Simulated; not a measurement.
# Valence spectra of Lu from ultraviolet to X-rays

Lu (space group P6₃/mmc, No. 194); a = 3.503 Å and c = 5.551 Å. Computed with PBE (a plane-wave cutoff of 420 eV and 12 × 12 × 8 k-points); the density of states was taken on 18 × 18 × 10 k-points. Each shell's density of states is weighted with its atomic cross section and its angular factor (unpolarised light, analyser at 45°) and broadened (Gaussian of 0.2 eV, Lorentzian of 0.2 eV growing by 0.03 eV per eV of depth).

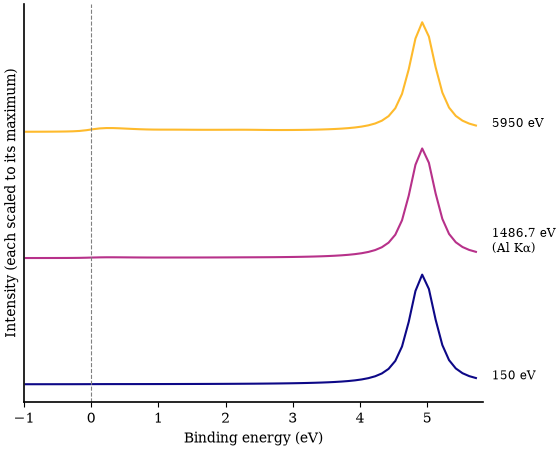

Shares of the plotted intensity:

| photon energy | Lu 4f (%) | Lu 5d (%) |
| --- | --- | --- |
| 150 eV | 100 | 0 |
| 1486.7 eV (Al Kα) | 98 | 2 |
| 5950 eV | 89 | 9 |

The strongest peak in the plot stays near 4.9 eV at every photon energy. Lu 5d gives 0 % of the plotted intensity at 150 eV and 9 % at 5950 eV. Another strong line lies outside the plot: Lu 5p at 26.8 eV (with 5950 eV photons). Spin–orbit coupling, left out here, splits the Lu 5p line.

The levels are Kohn–Sham ones, so measured peaks can lie elsewhere, and satellites and background are missing. PBE puts filled localised shells such as Lu 4f too close to the Fermi level. Spin–orbit coupling is left out; it splits the Lu 4f level in two, over 1 eV apart. PBE also puts this level too high.

Cost of the run (SCF and DOS, PBE, Lu, 2 atoms, k-mesh 12×12×8, cutoff 420 eV, dense mesh 18×18×10): 9 s of wall time on 4 threads of Arm Neoverse V1, shared host.
